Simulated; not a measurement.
# Br_i (9-fold void) in SrBr2 (Pnma), charge 0, part 2 of 2

Aim: the structure, spin and electronic states of Br_i (9-fold void) in SrBr2 (Pnma) with charge 0. The model is a cell of 48 host atoms with 1 Br put in.

Plane-wave PAW DFT, PBEsol; relaxation and single points of a defect supercell.

So far: The structure; Geometry, PBEsol.

## (3) Levels and charges at this geometry

Level of this step: plane-wave PAW DFT, PBEsol; single point of a neutral defect supercell on the structure relaxed with PBEsol.

This run also reports how far each state near the gap is spread, and the spin density at the nuclei.

The input, q0_M1.point/input.yaml:

```yaml
crystal:
  checkpoint: "../q0_M1.relax.run"
  host: checkpoint
basis:
  ecutwfc: 420
  xc_grid: 2
hamiltonian:
  xc: pbesol
kpoints:
  mp_grid: { grid: [1, 1, 1] }
magnetization:
  spin_polarized: true
  initial_magnetization: 1
  spin_locking: { lock_magnetization: hard }
scf:
  occupations: { method: fermi_dirac, width: 0.01 }
  max_iter: 80
output:
  forces: true
  eigenvalues: true
  charged_corrections:
    epsilon: [3.26, 3.26, 3.29]
    static_epsilon: [6.43, 6.55, 6.35]
    defect_position: [0.560456, 0.60816, 0.297704]
  eigenstates: { localisation: true }
  populations: true
  efg: {}
  band_densities: [{ bands: [v1, v1] }, { bands: [c1, c1] }]
  write_density: true
  write_potential: true
  volumetric_format: npy
checkpoint:
  read: "../q0_M1.relax.run"
  write: "../q0_M1.point.run"
  compress: false
  write_wavefunctions: false
  write_every: 100000
```

Started as:

```bash
dft run input.yaml --threads 4 --pin off --max-ram 6594MiB --backend cpu --events-out ev --progress --plain --runs-dir out
```

Numbers of over 12 decimals in the logs are rounded to 6 here.

Output:

```text
[...]
crystal.checkpoint: the structure is that of <dir>, a `relax` run, at its step 8: its result, under pbesol at a charge of 0 e; 49 atoms read, 0 with a starting moment; crystal.structure_sha256 for this input is
Sr: output.efg is read without spin–orbit coupling, which moves field gradients at and beside such atoms by some per cent and up to a factor of two; PAW files take it under magnetization.noncollinear and magnetization.spin_orbit
[...]
Crystal: 49 atoms, lattice volume = 1620.549 Å³
Basis set: ecut = 420 eV, 31671 PW (Γ), exchange–correlation on 200×200×200 points (8 copies of the dense FFT grid, shifted against one another)
Bands: 245, of which v1, the nominal top of the filled ones, is band 196 counted from 1 (195 counted from 0)
Symmetry: 1 space group operations
[...]
k-points: 1
[...]
Starting moments: Σ|m| = 1 μB on 49 of 49 sites; this step starts from the density that it was given
[...]
SCF iter   2: F=-146280.457939 eV  HF=-146280.457939 eV  |F-HF|=5.65e-9  |Δ(HF+E_count)|=   3.26e-9  Δρ=1.77e-7 (↑1.76e-7 ↓1.77e-7)  dr2=3.43e-9  dr2_m=3.97e-11  M=1.000 μB ∫|m|=1.082 μB  ethr=1.38e-12  ⟨swp⟩=7.0  Hψ=2491  notcnv=0
SCF 1 converged in 2 iterations: F = -146280.457939 eV  dr2 = 3.43e-9
[...]
SCF converged after 2 iterations
Magnetization: 1.0000 μB (196.0000 up, 195.0000 down)
Absolute magnetization: 1.0653 μB (∫|ρ↑−ρ↓|, with the PAW one-centre terms)
[...]
Per-site moments (μB) at R_I (Å): [(4.986623809779746e-5, 1.250962), (2.7821976138407592e-5, 1.250734), (4.145252533021678e-5, 1.258111), [... 46 left out ...]
Free energy (F): -146280.457939 eV
[...]
Internal energy: -146280.457939 eV  (E = F + TS)
E sigma→0 (E₀):  -146280.457939 eV
Fermi energy:    3.561627 (↑ 5.362387, ↓ 3.495509) eV
[...]
--- Forces (eV/Å), atoms counted from 1 ---
  atom   1  Sr     0.00297785     0.00051247     0.00472366
  atom   2  Sr     0.00116929    -0.00200873    -0.00110526
  [... 3 atoms left out ...]
  atom   6  Sr    -0.00640737    -0.00007727     0.00184209
  [... 1 atom left out ...]
  atom   8  Sr    -0.00270653    -0.00166320     0.00345543
  [... 9 atoms left out ...]
  atom  18  Br    -0.00122060     0.00047103    -0.00217447
  [... 1 atom left out ...]
  atom  20  Br    -0.00343146    -0.00335530     0.00092282
  [... 4 atoms left out ...]
  atom  25  Br     0.00166152     0.00034472     0.00627249
  [... 6 atoms left out ...]
  atom  32  Br    -0.00297871    -0.00016558     0.00442050
  [... 3 atoms left out ...]
  atom  36  Br    -0.01348018     0.00109014     0.00284438
  [... 9 atoms left out ...]
  atom  46  Br     0.00556126    -0.00317807     0.00336439
  [... 1 atom left out ...]
  atom  48  Br     0.00360721     0.00490919     0.00207118
  atom  49  Br     0.01836861     0.00134006     0.00136854
  max |Σ_I F_I| component: 3.56e-5 eV/Å
--- PAW observables at the nuclei: V_zz in 10²¹ V/m², potentials from the cell's mean, atoms counted from 1 ---
  [... 10 lines on atoms farther from the defect left out ...]
  atom   6  Sr V_zz =    -3.811945   η = 0.3419   by run symmetry: allowed
            electrostatic potential = -5505.778757 V   contact ρ = 400380.186516 e/Å³   contact ρ_s (e/Å³): all electrons -0.053447, valence -0.052976
  [... 2 lines on atoms farther from the defect left out ...]
  atom   8  Sr V_zz =    -3.820330   η = 0.3374   by run symmetry: allowed
[...]
atom  18  Br V_zz =    -5.512242   η = 0.9483   by run symmetry: allowed
[...]
atom  20  Br V_zz =    -5.515707   η = 0.9506   by run symmetry: allowed
[...]
atom  25  Br V_zz =   +26.699601   η = 0.0263   by run symmetry: allowed
[...]
atom  32  Br V_zz =    -4.443546   η = 0.9098   by run symmetry: allowed
[...]
atom  36  Br V_zz =    +7.674050   η = 0.1797   by run symmetry: allowed
[...]
atom  46  Br V_zz =    -4.110554   η = 0.1992   by run symmetry: allowed
[...]
atom  48  Br V_zz =    -4.108394   η = 0.2010   by run symmetry: allowed
[...]
atom  49  Br V_zz =   +47.611161   η = 0.0252   by run symmetry: allowed
[...]
--- Band table (eV) ---
[...]
--- Löwdin populations: 49 sites ---
  site symbol       q [e]    m [muB]
     0     Sr      8.4203    -0.0000
     1     Sr      8.4219    -0.0001
  [... 3 atoms left out ...]
     5     Sr      8.4233    -0.0010
  [... 1 atom left out ...]
     7     Sr      8.4233    -0.0010
  [... 9 atoms left out ...]
    17     Br      7.6641     0.0021
  [... 1 atom left out ...]
    19     Br      7.6641     0.0020
  [... 4 atoms left out ...]
    24     Br      7.4238     0.3423
  [... 6 atoms left out ...]
    31     Br      7.6699     0.0010
  [... 3 atoms left out ...]
    35     Br      7.5963     0.1102
  [... 9 atoms left out ...]
    45     Br      7.6631     0.0153
  [... 1 atom left out ...]
    47     Br      7.6631     0.0154
    48     Br      7.3124     0.4706
  spilling = 0.009806 (of n_electrons = 391.000000)
--- Band densities, each state counted as filled ---
  window                                       electrons  max residual (eV)  cut levels
  bands: [v1, v1]                    1.000000 + 1.000000             6.0e-6           0
  bands: [c1, c1]                    1.000000 + 1.000000             1.4e-5           0
```

It took 27 s on 4 threads of Arm Neoverse V1, shared host; peak memory 2.6 GiB; 99 s of CPU time.

States next to the filling edge at the first k-point, on the run's own zero (eigenstates.tsv). The participation number counts the atoms that a state is spread over, of 49; bands count from 0.

| spin | band | energy (eV) | occupation | participation | largest share on | share |
| --- | --- | --- | --- | --- | --- | --- |
| down | 189 | 2.767 | 1.00 | 18.2 | Br38 | 0.12 |
| down | 190 | 2.819 | 1.00 | 26.1 | Br40 | 0.07 |
| down | 191 | 2.878 | 1.00 | 9.5 | Br27 | 0.28 |
| down | 192 | 2.987 | 1.00 | 12.5 | Br27 | 0.24 |
| down | 193 | 3.146 | 1.00 | 9.0 | Br49 | 0.27 |
| down | 194 | 3.156 | 1.00 | 5.3 | Br49 | 0.34 |
| down | 195 | 3.831 | 0.00 | 3.2 | Br49 | 0.43 |
| down | 196 | 7.436 | 0.00 | 48.0 | Sr9 | 0.02 |
| down | 197 | 7.871 | 0.00 | 42.8 | Sr12 | 0.03 |
| down | 198 | 8.095 | 0.00 | 36.2 | Sr6 | 0.06 |
| down | 199 | 8.256 | 0.00 | 23.5 | Sr16 | 0.09 |
| up | 190 | 2.811 | 1.00 | 25.1 | Br40 | 0.08 |
| up | 191 | 2.873 | 1.00 | 10.4 | Br27 | 0.26 |
| up | 192 | 2.977 | 1.00 | 9.6 | Br27 | 0.29 |
| up | 193 | 3.081 | 1.00 | 5.9 | Br49 | 0.30 |
| up | 194 | 3.085 | 1.00 | 12.3 | Br49 | 0.21 |
| up | 195 | 3.292 | 1.00 | 4.2 | Br49 | 0.36 |
| up | 196 | 7.433 | 0.00 | 48.0 | Br25 | 0.02 |
| up | 197 | 7.869 | 0.00 | 42.8 | Sr12 | 0.03 |
| up | 198 | 8.090 | 0.00 | 36.1 | Sr6 | 0.06 |
| up | 199 | 8.252 | 0.00 | 22.8 | Sr16 | 0.10 |
| up | 200 | 8.277 | 0.00 | 14.7 | Sr4 | 0.18 |

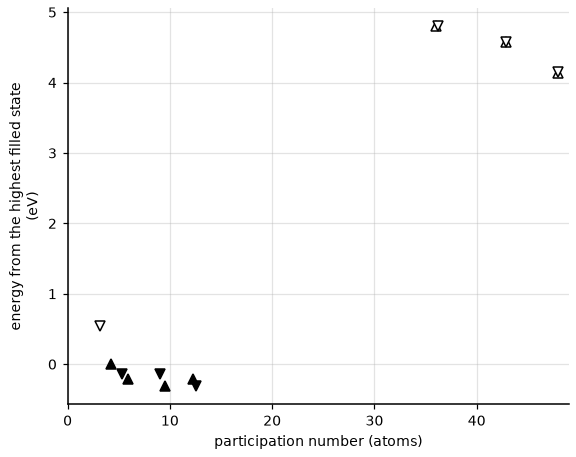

States next to the filling edge at the first k-point: energy against spread. Filled marks are occupied, open marks empty; triangles up and down are the spins.

Under PBEsol at the zone centre alone, the highest filled state is spin up, spread over 4 of 49 atoms, and the lowest empty one, 0.54 eV above it, is spin down, spread over 3 of 49 atoms.

Valence electrons by atom (Löwdin), nearest atoms first, with the excess over far atoms of the same element, which can also hold differences between inequivalent host sites (the log counts sites from 0):

```
atom  distance from the centre (Å)  electrons  excess
Br49                          0.40      7.312  -0.359
 Sr6                          3.07      8.423   0.002
 Sr8                          3.08      8.423   0.002
Br36                          3.12      7.596  -0.075
Br46                          3.20      7.663  -0.008
Br48                          3.20      7.663  -0.008
Br25                          3.25      7.424  -0.247
Br32                          3.32      7.670  -0.001
```

The largest moments in the atoms' spheres: Br49 0.40, Br25 0.29, Br36 0.10, Br48 0.01, Br46 0.01, Br37 0.01 μB.

Contact couplings A = (2/3) μ0 ge μB gN μN ρs / (2S h), for each element's most abundant magnetic isotope:

| atom | isotope | distance from the centre (Å) | contact spin density (e/Å³) | A (MHz) |
| --- | --- | --- | --- | --- |
| Br36 | 79Br | 3.12 | 0.635 | 105.7 |
| Br25 | 79Br | 3.25 | 0.280 | 46.6 |
| Br49 | 79Br | 0.40 | -0.0668 | -11.1 |
| Br48 | 79Br | 3.20 | 0.0603 | 10.0 |
| Br46 | 79Br | 3.20 | 0.0598 | 9.9 |
| Br37 | 79Br | 6.88 | 0.0385 | 6.4 |
| Br39 | 79Br | 6.88 | 0.0384 | 6.4 |
| Br20 | 79Br | 3.44 | -0.0239 | -4.0 |
| Br18 | 79Br | 3.43 | -0.0238 | -4.0 |
| Br32 | 79Br | 3.32 | -0.0155 | -2.6 |

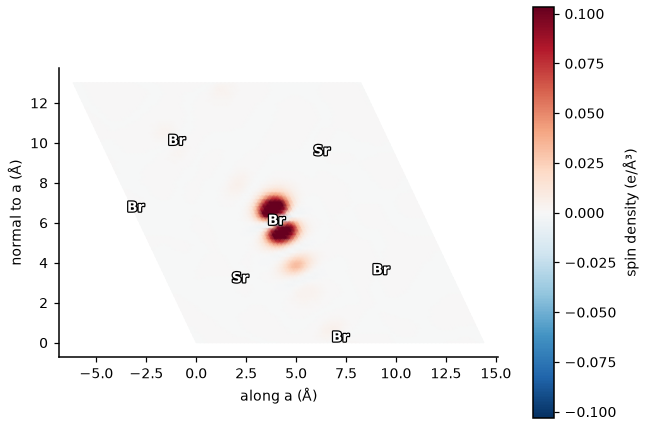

Spin density in the ab plane at fractional z = 0.298, through the centre, with atoms of Sr and Br within 0.45 Å of it.

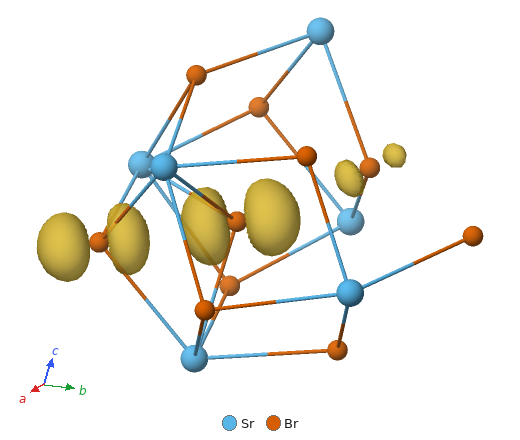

Surface of spin density = 0.043 e/Å³, which holds about 50 % of the integral of its size. Atoms within 5.5 Å of the centre are drawn.

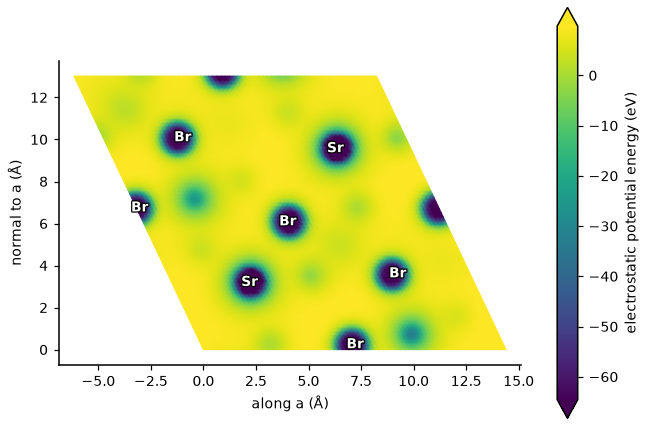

Electrostatic potential energy in the ab plane at fractional z = 0.298, through the centre, with atoms of Sr and Br within 0.45 Å of it. With pseudopotentials it is smooth inside the atoms' cores, unlike the true potential.

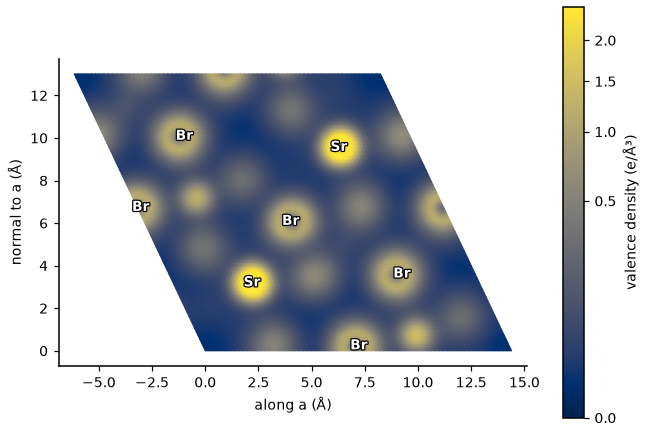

Valence density in the ab plane at fractional z = 0.298, through the centre, with atoms of Sr and Br within 0.45 Å of it. It is the smooth field of the valence electrons, not physical close to the nuclei. The colour scale is stretched toward low values.

## (4) Summary of results

| Item | Value |
| --- | --- |
| charge | 0 |
| total moment | 1.00 μB, locked in the input |
| energy gained in the first finished relaxation of this state as set up | 0.69 eV, from the start as set up |
| largest displacement from the places given at the start | 0.40 Å |
| neighbours of Br49 | Br 2.95, Sr 3.05, Sr 3.05, Br 3.22, Br 3.23, Br 3.24 Å |
| highest filled state at the first k-point | spin up, spread over 4 of 49 atoms |
| lowest empty state at the first k-point | 0.54 eV above it, spin down, spread over 3 of 49 atoms |
| largest moment in an atom's sphere | 0.40 μB on Br49 |
| largest contact hyperfine coupling | 106 MHz (79Br, Br36) |

**Reading.** At charge 0 the cell relaxes by 0.69 eV from its start (a figure that depends in part on that start) in its first finished relaxation; after the last one (PBEsol) atoms stand up to 0.40 Å from the places given at the start; at the first k-point the highest filled state is spread over 4 of 49 atoms and the lowest empty one lies 0.54 eV above it. The energy fell by 0.688 eV from the randomly displaced start; against the sites as typed, Br49 ends farthest off, by 0.40 Å, once the mean shift is taken out. Keep in mind: sampling at the zone centre alone can move energies of charged and open-shell states by tenths of an eV or more in cells of this size; PBEsol makes the gap too small and tends to spread out bound carriers.

[Logs are printed without paths, hosts, clocks, repeated set-up lines and the standing remarks that a program may print on its own settings, such as how far it seeks lower states.]

[Hosts, paths, dates, database ids (printed as entryN), source tags and the programs' standing remarks are cut or masked in the printed files.]

[A defect's name tells the site on which it was built; relaxed atoms can leave that site.]

[For some hosts the program warned that the k-mesh of the response run may be too coarse for force constants and the static dielectric constant; such warnings are not shown here.]
